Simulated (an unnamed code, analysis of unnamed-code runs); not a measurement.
# Where Be_Al puts its levels in the gap of AlN (P6_3mc)

Charge states of Be_Al in AlN (P6_3mc), set against the band edges. Model: a cell of 96 host atoms with 1 Al taken out and 1 Be put in.

Calculated with the unnamed code; place-levels on LDA runs: charge-transition levels and formation energies with image-charge correction and potential alignment at the atomic sites.

**1. Set-up**

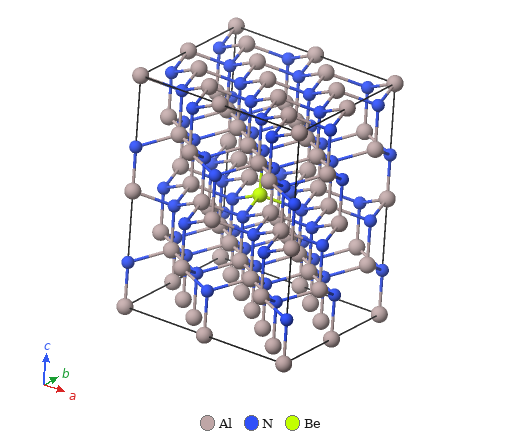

Start, viewed slightly off an axis; aluminium light grey, nitrogen blue, beryllium green. Some periodic images of atoms are drawn too.

The cell holds 96 atoms: 47 Al, 48 N and 1 Be. Its edges and angles: a = 10.700 Å, b = 10.700 Å, c = 9.887 Å, α = 90.0°, β = 90.0°, γ = 120.0°. It derives from AlN (space group P6_3mc). Nearest the centre at fractional (0.667, 0.667, 0.499): Be77 at 0.00 Å, N82 at 1.88 Å, N84 at 1.88 Å, N83 at 1.88 Å, N92 at 1.89 Å, Al85 at 3.05 Å, Al73 at 3.05 Å, Al87 at 3.05 Å.

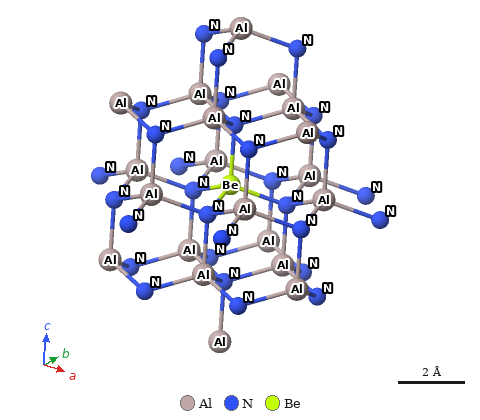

The atoms within 5 Å of the centre.

Screening for the image-charge correction: ε∞ = (4.50, 4.50, 4.73), ε0 = (8.21, 8.21, 9.77), from a response run on this crystal (DFPT, PBEsol) at that run's own cell.

The cell's shortest repeat is 9.9 Å.

**2. The runs of each charge state**

Levels follow from differences of total energies between charge states, each relaxed by itself.

Each atom starts 0.05 Å or so off its site in a random direction: a symmetric start keeps its symmetry, and would miss off-centre moves and Jahn–Teller distortions. Forces are taken at the zone centre alone. The cell holds 1 electron more than the neutral one, with a uniform background that keeps it neutral on the whole.

The sampling was tested on the host first: at the k-points planned (1x1x1 Gamma-centred) its energy lies 0.004 eV an atom from the dense-mesh value, under the bound of 0.02 eV set for this test; that bounds the host's error, not the defect's.

One state's input; the others differ in charge, spin, start and seed, and in occupations where the table says so.

The input, qm1.relax_smeared/input.yaml:

```yaml
crystal:
  lattice:
    - [4.63315671, 2.67495427, 0.0]
    - [-4.63315671, 2.67495427, 0.0]
    - [0.0, 0.0, 4.94327145]
  atoms:
    - { symbol: Al, position: [0.0, 0.33333333, 0.49700755] }
    - { symbol: Al, position: [0.33333333, 0.0, 0.49700755] }
    - { symbol: Al, position: [0.66666667, 0.66666667, 0.49700755] }
    - { symbol: Al, position: [0.0, 0.66666667, 0.99700755] }
    - { symbol: Al, position: [0.33333333, 0.33333333, 0.99700755] }
    - { symbol: Al, position: [0.66666667, 0.0, 0.99700755] }
    - { symbol: "N", position: [0.0, 0.66666667, 0.37899245] }
    - { symbol: "N", position: [0.33333333, 0.33333333, 0.37899245] }
    - { symbol: "N", position: [0.66666667, 0.0, 0.37899245] }
    - { symbol: "N", position: [0.0, 0.33333333, 0.87899245] }
    - { symbol: "N", position: [0.33333333, 0.0, 0.87899245] }
    - { symbol: "N", position: [0.66666667, 0.66666667, 0.87899245] }
  supercell: [2, 2, 2]
  defects: [{ substitution: { at: 76, symbol: Be } }]
total_charge: -1
basis:
  ecutwfc: 420
  xc_grid: 2
hamiltonian:
  xc: lda
kpoints:
  mp_grid: { grid: [1, 1, 1] }
scf:
  occupations: { method: fermi_dirac, width: 0.01 }
  max_iter: 100
output:
  forces: true
  charged_corrections: { epsilon: [4.5, 4.5, 4.73], static_epsilon: [8.21, 8.21, 9.77] }
relax:
  f_tol: 0.01
  max_steps: 80
  random_displacement: { amplitude: 0.05, seed: 7285 }
checkpoint:
  write: "../qm1.relax_smeared.run"
  compress: false
  write_wavefunctions: true
  write_every: 100000
```

Launch:

```sh
dft run input.yaml --threads 4 --pin off --max-ram 8478MiB --backend cpu --events-out ev --progress --plain --runs-dir out
```

The run of this state that the levels use, under LDA:

The input, qm1.point/input.yaml:

```yaml
crystal:
  checkpoint: "../qm1.relax_smeared.run"
  host: checkpoint
total_charge: -1
basis:
  ecutwfc: 420
  xc_grid: 2
hamiltonian:
  xc: lda
kpoints:
  mp_grid: { grid: [1, 1, 1] }
scf:
  occupations: { method: fermi_dirac, width: 0.01 }
  max_iter: 100
output:
  forces: true
  eigenvalues: true
  charged_corrections:
    epsilon: [4.5, 4.5, 4.73]
    static_epsilon: [8.21, 8.21, 9.77]
    defect_position: [0.666667, 0.666667, 0.498504]
  eigenstates: { localisation: true }
  populations: true
  band_densities: [{ bands: [v1, v1] }, { bands: [c1, c1] }]
  write_density: true
  write_potential: true
  volumetric_format: npy
checkpoint:
  write: "../qm1.point.run"
  compress: false
  write_wavefunctions: false
  write_every: 100000
```

Relaxations under LDA at the zone centre alone; times on 4 threads of Arm Neoverse V1, shared host:

```csv
charge,moment (μB),occupations,outcome,steps,largest displacement against the far atoms (Å),time
0,1,fermi-dirac,converged,6,0.08,92 s
−1,0,fermi-dirac,converged,5,0.07,32 s
```

Single points under LDA at the zone centre alone; times on 4 threads of Arm Neoverse V1, shared host:

```
charge  moment (μB)  occupations    outcome  time
     0            1  fermi-dirac  converged  35 s
    −1            0  fermi-dirac  converged  13 s
```

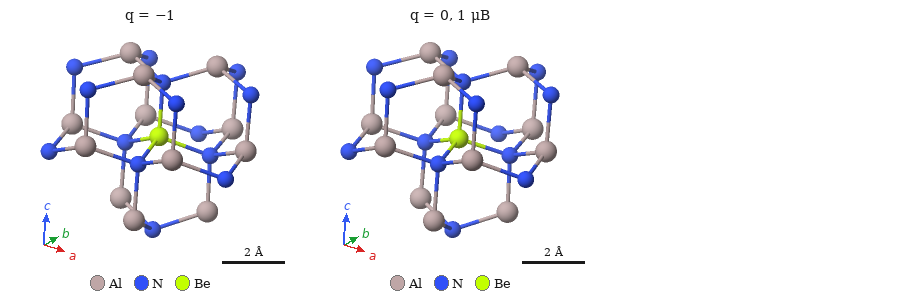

The structures near the centre after relaxation with LDA, by charge.

Distances (Å) from Be77 to the nearest atoms after relaxation with LDA:

| charge | moment (μB) | 1. | 2. | 3. | 4. | 5. | 6. |
| --- | --- | --- | --- | --- | --- | --- | --- |
| −1 | 0 | N 1.81 | N 1.82 | N 1.82 | N 1.82 | Al 2.97 | Al 2.97 |
| 0 | 1 | N 1.78 | N 1.78 | N 1.79 | N 1.90 | Al 2.97 | Al 2.97 |

**3. Placing the levels, LDA**

A charged cell interacts with its images and the background, and its potential has another zero than the host's. place-levels removes the first by a point-charge model, screened by the static dielectric constant since the ions have relaxed around the charge, and the second by comparing potentials at atoms far from the defect.

The host is a run of the defect-free crystal in the same cutoffs, grids and k-points, so that basis and sampling errors cancel in part in the differences. Its band edges come from a run of the primitive cell that searches the zone for them. The host is run in a cell of 12 atoms on a matching mesh. Chemical potentials are energies per atom of Al (fcc) and Be (hcp), run with the same functional and cutoff.

The input, levels.point.yaml:

```yaml
host:
  run: host.point.run
  levels_from: { run: edges.point.run }
states: [q0_M1.point.run, qm1.point.run]
geometry_from:
  q0_M1.point.run: q0_M1.relax_smeared.run
  qm1.point.run: qm1.relax_smeared.run
  host.point.run: host.relax.run
chemical_potentials:
  Al:
    energy: -512.883432
    dataset: <sha256 of the dataset>
  Be:
    energy: -88.236879
    dataset: <sha256 of the dataset>
epsilon: [4.5, 4.5, 4.73]
static_epsilon: [8.21, 8.21, 9.77]
vertical:
  - { from: qm1.point.run, to: qm1.point_neutral.run }
```

Launch:

```sh
dft place-levels levels.point.yaml -- --threads 4 --pin off --max-ram 8478MiB
```

Numbers of over 12 decimals in the logs are rounded to 6 here.

Log:

```text
[... repeated set-up lines and file paths are left out, and long positions are rounded to six places ...]
(0/-1) 0.373 eV above the valence edge, 4.043 eV under the conduction edge
formation energy of charge 0: +3.305 eV with the Fermi level at the valence edge
formation energy of charge -1: +3.678 eV with the Fermi level at the valence edge
vertical -1 to 0: no energy, since no alignment is typed
  the change from vertical[0].from (qm1.point.run) to vertical[0].to (qm1.point_neutral.run): by its potential at epsilon [4.5, 4.5, 4.73] it stands at 0.667 0.666 0.554, with an rms radius of about 5.2 Å (2.6 2.6 3.7 Å across the planes of the cell's [...]
  edges by lda of host.levels_from (edges.point.run), its mesh sampled to repeats of 29.66 Å (the valence edge -0.005 eV and the conduction edge -0.003 eV from those of the host's own run), gap 4.416 eV; the host is sampled to repeats of 9.89 Å
  the defect's cells are sampled to repeats of 9.89 Å, like sampling
  charge 0: +0.000 eV for its dipole among its images, +0.000 omitted
  charge -1: -42277.2889 eV with its correction of +0.327 eV, at epsilon [8.21, 8.21, 9.77], aligned at sites: -0.0895 eV, mean over 48 atomic sites at or beyond 4.94 Å from the defect at [0.6667, 0.6667, 0.4985], with -0.000512 for the charge's moments and [...]
  of states[0] (q0_M1.point.run): its only k-point is the zone centre, where a defect's energies can be off by tenths of an eV or more: see "From the zone centre to a mesh" in the quickstart
  of states[1] (qm1.point.run): it parts from the run at its places by a charge that spreads by about 3.7 Å along one vector (1.7 Å or more is wide), by its potential at epsilon [4.5, 4.5, 4.73], taken for that of held ions (one typed too small widens it), [...]
  of vertical[0].from (qm1.point.run): its only k-point is the zone centre, where a defect's energies can be off by tenths of an eV or more: see "From the zone centre to a mesh" in the quickstart; [...]
  of vertical[0].to (qm1.point_neutral.run): its only k-point is the zone centre, where a defect's energies can be off by tenths of an eV or more: see "From the zone centre to a mesh" in the quickstart
```

It took 0.28 s on 4 threads of Arm Neoverse V1, shared host.

Levels between the charges placed, in eV above the valence top:

```
     gap (eV)  (0/−1)
LDA      4.42    0.37
```

Corrections by state:

```
charge  moment (μB)  image terms and alignment (eV)  band filling (eV)                               ε used  over the lowest of its charge, as the program ranks them, band filling apart (eV)
     0          1.0                           0.000                  -                                    -                                                                              0.000
    −1          0.0                           0.327                  -  principal values (8.21, 8.21, 9.77)                                                                              0.000
```

The charged structures listed were also run neutral, and place-levels reads from each pair, by the potential or the spins, how wide the charge is by which they differ; that can be the carrier of either run.

```csv
charge,rms radius (Å),spread where it is widest against the cell (Å),wide from (Å),reading
−1,5.2,3.70,1.71,wide
```

The neutral runs of these pairs need not share the spin of the lowest neutral state, and very wide values only mean spread over the cell.

From the program's caveats on the states, each cut to its opening words:

- charge 0 (1 μB), −1: its only k-point is the zone centre, where a defect's energies can be off by tenths of an eV or more
- charge −1: it parts from the run at its places by a charge that spreads by about 3.7 Å along one vector (1.7 Å or more is wide), by its potential at epsilon [4.5, 4.5, [...]

Chemical potentials of the elements' reference phases, run alike. Formation energies (elemental references), with the Fermi level at the valence top and at the conduction bottom (gap 4.42 eV):

| charge | at valence top (eV) | at conduction bottom (eV) | correction included (eV) |
| --- | --- | --- | --- |
| 0 | 3.30 | 3.30 | 0.00 |
| −1 | 3.68 | -0.74 | 0.33 |

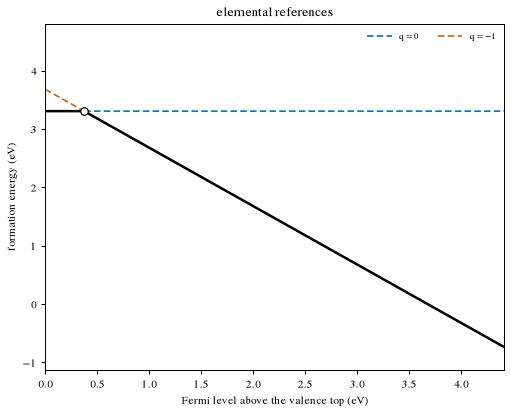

Formation energy against Fermi level; the thick line follows the lowest charge state and circles mark the transition levels.

**4. What came out**

- gap of the host: 4.42 eV (LDA)
- level (0/minus 1): 0.37 eV above the valence top
- lowest of the charges placed, just above the valence top (0.02 eV): 0
- lowest of the charges placed, just below the conduction bottom (0.02 eV): −1
- lowest formation energy at mid-gap of the charges run, elemental references: 1.47 eV

**Reading.** Of the charges placed (−1 and 0), the lowest changes at 0.37 eV (0/−1) above the valence top, in a gap of 4.42 eV. Charges above 0 and below −1 were not placed, so these runs say nothing of levels that involve them. States placed: 0 at 1 μB; −1 at 0 μB. Other spin states or structures, where not listed, weren't placed. Be is taken at its element; compounds, which aren't counted here, bound the chemical potentials and would shift these formation energies. Limits: sampling at the zone centre alone can move energies of charged and open-shell states by tenths of an eV or more in cells of this size; LDA makes the gap too small and tends to spread out bound carriers; where a gas molecule sets a chemical potential or the host's formation energy, its binding is uncorrected.

[Logs are printed without paths, hosts, clocks, repeated set-up lines and the standing remarks that a program may print on its own settings, such as how far it seeks lower states.]

[Hosts, paths, dates, database ids (printed as entryN), source tags and the programs' standing remarks are cut or masked in the printed files.]

[Where a table of states has a column of steps, it counts the stored structures, which are thinned; the runs took as many ionic steps or more.]

[A defect's name tells the site on which it was built; relaxed atoms can leave that site.]

[For some hosts the program warned that the k-mesh of the response run may be too coarse for force constants and the static dielectric constant; such warnings are not shown here.]
